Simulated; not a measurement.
# C₂H₆MoOS₂: a spread of methods and bases

How do the results and run time of C₂H₆MoOS₂ respond when the settings are drawn wide?

Method: the settings change from run to run; program: unnamed code, Gaussian basis.

1 further run of the same task is left out (for a known fault of the program). Runs told in other sessions of the task aren't counted.

**1. The geometry**

The structure was relaxed beforehand with PBE0-D4 in a triple-zeta def2 set. Mo takes a core potential in def2 sets; no spin-orbit term is included.

12 atoms, charge 0, spin multiplicity 1.

Atoms are counted from 1 here; the program's logs count them from 0.

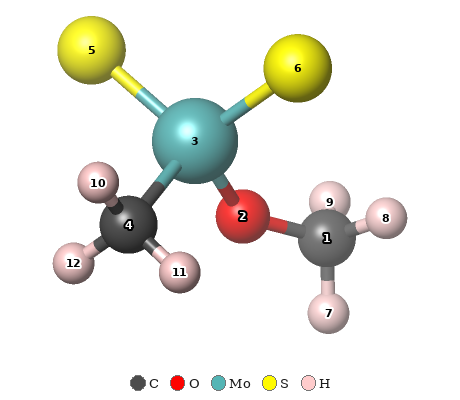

The structure; carbon dark grey, oxygen red, molybdenum teal, sulfur yellow, hydrogen pink; atoms are numbered from 1 in the order of the file.

**2. B3LYP/x2c-TZVPPall**

Options: the search for lower states set to light.

File in.yaml:

```yaml
crystal:
  periodic: [false, false, false]
  atoms:
    - {symbol: C, position_ang: [-0.834001, -0.603396, 2.097526]}
    - {symbol: O, position_ang: [0.078354, -0.196835, 1.109498]}
    - {symbol: Mo, position_ang: [0.200046, 0.853691, -0.382544]}
    - {symbol: C, position_ang: [0.874258, -0.334745, -1.966005]}
    - {symbol: S, position_ang: [1.625132, 2.390875, -0.205179]}
    - {symbol: S, position_ang: [-1.654526, 1.613425, -1.005853]}
    - {symbol: H, position_ang: [-0.649570, -1.656122, 2.324582]}
    - {symbol: H, position_ang: [-1.863469, -0.478032, 1.751758]}
    - {symbol: H, position_ang: [-0.676137, -0.011285, 3.002502]}
    - {symbol: H, position_ang: [0.972409, 0.252475, -2.880021]}
    - {symbol: H, position_ang: [0.154325, -1.142254, -2.124319]}
    - {symbol: H, position_ang: [1.850077, -0.742898, -1.688045]}
basis:
  gaussian: {orbitals: x2c-TZVPPall}
hamiltonian: {xc: {name: B3LYP}}
scf: {lower_state_search: light}
output: {forces: true}
```

Launch:

```sh
> dft run in.yaml --threads 4 --pin off --events-out ev --progress --plain --max-ram 11315MiB
```

Standard output, shortened:

```text
Functional definition: B3LYP
  name "B3LYP"
  cite "Stephens, Devlin, Chabalowski & Frisch, J. Phys. Chem. 98, 11623 (1994) doi:10.1021/j100096a001"
  cite "Becke, Phys. Rev. A 38, 3098 (1988) doi:10.1103/PhysRevA.38.3098"
  cite "Lee, Yang & Parr, Phys. Rev. B 37, 785 (1988) doi:10.1103/PhysRevB.37.785"
  cite "Vosko, Wilk & Nusair, Can. J. Phys. 58, 1200 (1980) doi:10.1139/p80-159"
[...]
2082 factors; their error is unknown
[...]
mean field -136125.08044436 eV, -5002.5044374368 hartree, gradient 4.9e-5 eV, S^2 0.000000; 0 other end points of the search recorded, 0 dependent functions left out
[...]
reference -136125.08077988 eV, -5002.5044497668 hartree; 50, 50 occupied and 290, 290 virtual orbitals, 2082 factors
Total energy: -136125.08077988 eV, -5002.5044497668 hartree
Relativity: scalar
Atom 0 at    -0.834001    -0.603396     2.097526 Å, force    -0.228030    -0.151672     0.315535 eV/Å
Atom 1 at     0.078354    -0.196835     1.109498 Å, force     0.134498    -0.210481     0.209277 eV/Å
Atom 2 at     0.200046     0.853691    -0.382544 Å, force     0.074373    -0.021158    -0.127495 eV/Å
Atom 3 at     0.874258    -0.334745    -1.966005 Å, force     0.129936    -0.232173    -0.289499 eV/Å
Atom 4 at     1.625132     2.390875    -0.205179 Å, force     0.407172     0.426066     0.066890 eV/Å
Atom 5 at    -1.654526     1.613425    -1.005853 Å, force    -0.535581     0.211821    -0.169115 eV/Å
Atom 6 at    -0.649570    -1.656122     2.324582 Å, force    -0.024192     0.053570     0.004635 eV/Å
Atom 7 at    -1.863469    -0.478032     1.751758 Å, force     0.057913    -0.015437     0.035125 eV/Å
Atom 8 at    -0.676137    -0.011285     3.002502 Å, force    -0.020755    -0.042597    -0.037735 eV/Å
Atom 9 at     0.972409     0.252475    -2.880021 Å, force     0.002682    -0.060487     0.040189 eV/Å
Atom 10 at     0.154325    -1.142254    -2.124319 Å, force     0.059882     0.034798    -0.010062 eV/Å
Atom 11 at     1.850077    -0.742898    -1.688045 Å, force    -0.057898     0.007749    -0.037746 eV/Å
Dipole moment:    -0.139397    -0.611437     0.275567 e Å
```

Run time: 6 s. Hardware: 4 threads of AMD EPYC 9R45, shared host; peak memory 1.7 GiB.

Largest force 0.600 eV/Å, dipole 3.29 D.

**3. MP2/def2-mTZVPP**

Options: atoms shaken by 0.15 Å.

File in.yaml:

```yaml
crystal:
  periodic: [false, false, false]
  atoms:
    - {symbol: C, position_ang: [-0.849754, -0.627321, 2.167952]}
    - {symbol: O, position_ang: [0.175109, -0.174090, 1.085012]}
    - {symbol: Mo, position_ang: [0.134887, 0.790143, -0.324704]}
    - {symbol: C, position_ang: [0.922061, -0.293850, -1.750167]}
    - {symbol: S, position_ang: [1.523677, 2.251305, -0.343471]}
    - {symbol: S, position_ang: [-1.438276, 1.554345, -1.080904]}
    - {symbol: H, position_ang: [-0.680858, -1.565484, 2.159483]}
    - {symbol: H, position_ang: [-1.856932, -0.491477, 1.667334]}
    - {symbol: H, position_ang: [-0.831617, -0.135048, 3.220342]}
    - {symbol: H, position_ang: [0.848646, 0.298097, -2.829640]}
    - {symbol: H, position_ang: [0.357833, -0.919662, -2.360243]}
    - {symbol: H, position_ang: [2.004127, -0.498773, -1.396858]}
basis:
  gaussian: {orbitals: def2-mTZVPP}
hamiltonian: {xc: {name: HF}}
correlation: {method: mp2}
```

Launched as before.

Standard output:

```text
Functional definition: HF
  name "HF"
  cite "Fock, Z. Phys. 61, 126 (1930) doi:10.1007/BF01340294"
  parent pbe
  exchange = exact_x
  correlation = 0
1717 factors; integrals over basis functions are off by at most 1.3e-3 eV
mean field evaluation 1: about -27659.3585 eV, gradient 4.2e1 eV
mean field evaluation 2: about -27659.3767 eV, gradient 4.2e1 eV
mean field evaluation 4: about -27662.8828 eV, gradient 1.1e1 eV
mean field evaluation 8: about -27663.1632 eV, gradient 3.5e-1 eV
mean field -27663.16488746 eV, -1016.6025588476 hartree, gradient 1.7e-6 eV, S^2 0.000000; 0 other end points of the search recorded, 0 dependent functions left out
13 core orbitals not correlated: weight in the atoms' cores, before any rotation towards them, 1.000 or more for the frozen orbitals, at most 0.000 for the correlated occupied ones
reference -27663.16488746 eV, -1016.6025588476 hartree; 23, 23 occupied and 143, 143 virtual orbitals, 1717 factors
second order -33.64619294 eV of doubles, -0.00000000 eV of singles
Total energy: -27696.81108040 eV, -1017.8390336317 hartree
```

Wall time 1.6 s (4 threads of AMD EPYC 9R45, shared host); peak memory 0.52 GiB.

**4. r2SCAN50/def2-mTZVP**

Options: multiplicity 3, relativity set to none.

File in.yaml:

```yaml
crystal:
  periodic: [false, false, false]
  atoms:
    - {symbol: C, position_ang: [-0.834001, -0.603396, 2.097526]}
    - {symbol: O, position_ang: [0.078354, -0.196835, 1.109498]}
    - {symbol: Mo, position_ang: [0.200046, 0.853691, -0.382544]}
    - {symbol: C, position_ang: [0.874258, -0.334745, -1.966005]}
    - {symbol: S, position_ang: [1.625132, 2.390875, -0.205179]}
    - {symbol: S, position_ang: [-1.654526, 1.613425, -1.005853]}
    - {symbol: H, position_ang: [-0.649570, -1.656122, 2.324582]}
    - {symbol: H, position_ang: [-1.863469, -0.478032, 1.751758]}
    - {symbol: H, position_ang: [-0.676137, -0.011285, 3.002502]}
    - {symbol: H, position_ang: [0.972409, 0.252475, -2.880021]}
    - {symbol: H, position_ang: [0.154325, -1.142254, -2.124319]}
    - {symbol: H, position_ang: [1.850077, -0.742898, -1.688045]}
basis:
  gaussian: {orbitals: def2-mTZVP}
magnetization: {spin_polarized: true, initial_magnetization: 2}
hamiltonian: {xc: {name: r2SCAN50}, pseudopotentials: {relativity: none}}
output: {forces: true}
```

Same command.

Standard output, shortened:

```text
Functional definition: r2SCAN50
  name "r2SCAN50"
  cite "Bursch, Neugebauer, Ehlert & Grimme, J. Chem. Phys. 156, 134105 (2022) doi:10.1063/5.0086040"
  cite "Furness, Kaplan, Ning, Perdew & Sun, J. Phys. Chem. Lett. 11, 8208 (2020) doi:10.1021/acs.jpclett.0c02405"
  cite "Furness, Kaplan, Ning, Perdew & Sun, J. Phys. Chem. Lett. 11, 9248 (2020) doi:10.1021/acs.jpclett.0c03077"
  parent r2scan
[...]
1545 factors; integrals over basis functions are off by at most 1.1e-3 eV
[...]
mean field -27740.50463009 eV, -1019.4447419664 hartree, gradient 5.6e-6 eV, S^2 2.054330; 6 other end points of the search recorded, 0 dependent functions left out
[...]
reference -27740.50464419 eV, -1019.4447424846 hartree; 37, 35 occupied and 120, 122 virtual orbitals, 1545 factors
Total energy: -27740.50464419 eV, -1019.4447424846 hartree
[...]
Atom 2 at     0.200046     0.853691    -0.382544 Å, force    -1.047161    -3.254552    -0.308361 eV/Å
Atom 3 at     0.874258    -0.334745    -1.966005 Å, force    -0.267550     0.066586    -0.085706 eV/Å
Atom 4 at     1.625132     2.390875    -0.205179 Å, force     1.873146     2.661763     0.342455 eV/Å
Atom 5 at    -1.654526     1.613425    -1.005853 Å, force    -1.003511     0.975035    -0.640404 eV/Å
Atom 6 at    -0.649570    -1.656122     2.324582 Å, force    -0.081369     0.329495    -0.065060 eV/Å
Atom 7 at    -1.863469    -0.478032     1.751758 Å, force     0.300088    -0.039924     0.167511 eV/Å
Atom 8 at    -0.676137    -0.011285     3.002502 Å, force    -0.122485    -0.204528    -0.233355 eV/Å
Atom 9 at     0.972409     0.252475    -2.880021 Å, force     0.032538    -0.206402     0.206116 eV/Å
Atom 10 at     0.154325    -1.142254    -2.124319 Å, force     0.324640     0.116655    -0.046461 eV/Å
Atom 11 at     1.850077    -0.742898    -1.688045 Å, force    -0.253454     0.069152    -0.049925 eV/Å
Dipole moment:    -0.108040    -0.407598     0.230462 e Å
```

Run time: 14 s. Hardware: 4 threads of AMD EPYC 9R45, shared host; peak memory 0.85 GiB.

Largest force 3.433 eV/Å, dipole 2.31 D, ⟨S²⟩ 2.054.

**5. B2GP-PLYP/cc-pVTZ-DK**

This run has multiplicity 3.

in.yaml: that of step 4 with these lines changed.

```diff
@@ -16,5 +16,5 @@
 basis:
-  gaussian: {orbitals: def2-mTZVP}
+  gaussian: {orbitals: cc-pVTZ-DK}
 magnetization: {spin_polarized: true, initial_magnetization: 2}
-hamiltonian: {xc: {name: r2SCAN50}, pseudopotentials: {relativity: none}}
+hamiltonian: {xc: {name: B2GP-PLYP}}
 output: {forces: true}
```

Launched as before.

Standard output, shortened:

```text
Functional definition: B2GP-PLYP
  name "B2GP-PLYP"
  cite "Karton, Tarnopolsky, Lamère, Schatz & Martin, J. Phys. Chem. A 112, 12868 (2008) doi:10.1021/jp801805p"
  cite "Becke, Phys. Rev. A 38, 3098 (1988) doi:10.1103/PhysRevA.38.3098"
  cite "Lee, Yang & Parr, Phys. Rev. B 37, 785 (1988) doi:10.1103/PhysRevB.37.785"
[...]
1944 factors; integrals over basis functions are off by at most 1.1e-3 eV
[...]
mean field -136070.05040069 eV, -5000.4821206326 hartree, gradient 3.2e-6 eV, S^2 2.080610; 6 other end points of the search recorded, 0 dependent functions left out
27 core orbitals not correlated: weight in the atoms' cores, before any rotation towards them, 1.000 or more for the frozen orbitals, at most 0.000 for the correlated occupied ones
reference -136070.05055508 eV, -5000.4821263061 hartree; 24, 22 occupied and 268, 270 virtual orbitals, 1944 factors
[...]
Atom 2 at     0.200046     0.853691    -0.382544 Å, force    -2.202891    -2.289792    -1.140596 eV/Å
Atom 3 at     0.874258    -0.334745    -1.966005 Å, force    -0.044992     0.119273    -0.589504 eV/Å
Atom 4 at     1.625132     2.390875    -0.205179 Å, force     2.345626     2.786896     0.492727 eV/Å
Atom 5 at    -1.654526     1.613425    -1.005853 Å, force    -0.359158     0.391103    -0.277644 eV/Å
Atom 6 at    -0.649570    -1.656122     2.324582 Å, force    -0.052720     0.158884    -0.032171 eV/Å
Atom 7 at    -1.863469    -0.478032     1.751758 Å, force     0.156808    -0.005179     0.090658 eV/Å
Atom 8 at    -0.676137    -0.011285     3.002502 Å, force    -0.130629    -0.115106    -0.055917 eV/Å
Atom 9 at     0.972409     0.252475    -2.880021 Å, force     0.078396    -0.183400    -0.006484 eV/Å
Atom 10 at     0.154325    -1.142254    -2.124319 Å, force     0.188976     0.016299     0.036455 eV/Å
Atom 11 at     1.850077    -0.742898    -1.688045 Å, force    -0.133442     0.009432     0.083123 eV/Å
Dipole moment:    -0.048073    -0.317422     0.257284 e Å
```

Run time: 86 s. Hardware: 4 threads of AMD EPYC 9R45, shared host; peak memory 2.2 GiB.

Largest force 3.676 eV/Å, dipole 1.98 D, ⟨S²⟩ 2.081.

(Part 1 of 2 ends here.)
